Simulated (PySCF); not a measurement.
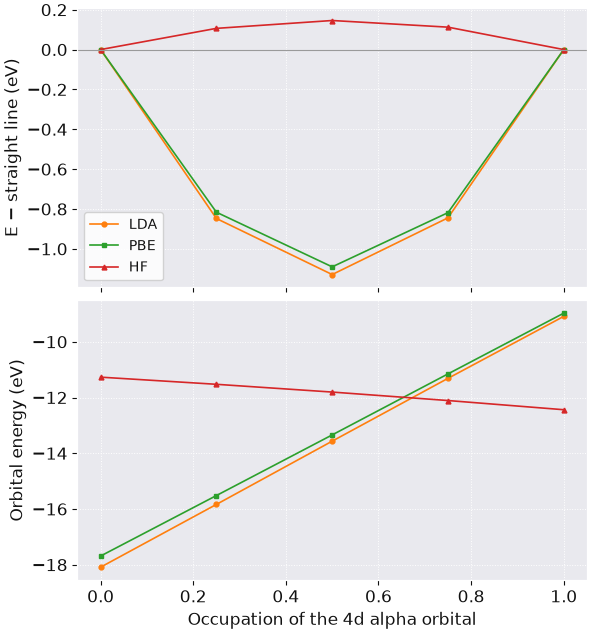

One 4d alpha orbital of Nb⁺ ([Kr] 4d⁴) is emptied in steps. The plot gives the energy less the straight line between the integer ends; the lower panel gives the orbital energy. PySCF, jorge-DZP-DKH, spin-free X2C-1e, unrestricted single determinants, no spin-orbit coupling.

Q: What do the curves say about each method?

A: LDA: convex (delocalisation error), largest departure −1.1 eV, removal energy 13.58 eV, orbital energy from −9.09 eV when full to −18.1 eV when empty; PBE: convex (delocalisation error), largest departure −1.1 eV, removal energy 13.34 eV, orbital energy from −8.97 eV when full to −17.7 eV when empty; HF: concave (localisation error), largest departure 0.15 eV, removal energy 11.82 eV, orbital energy from −12.4 eV when full to −11.3 eV when empty. The NIST semi-empirical removal energy is 14.32 eV. The exact energy is a straight line between whole electron numbers.

Time and hardware: 3 timed runs behind this took 0.4 to 4.9 s of wall time each, on one thread of Arm Neoverse V1. The hosts were shared with other jobs.
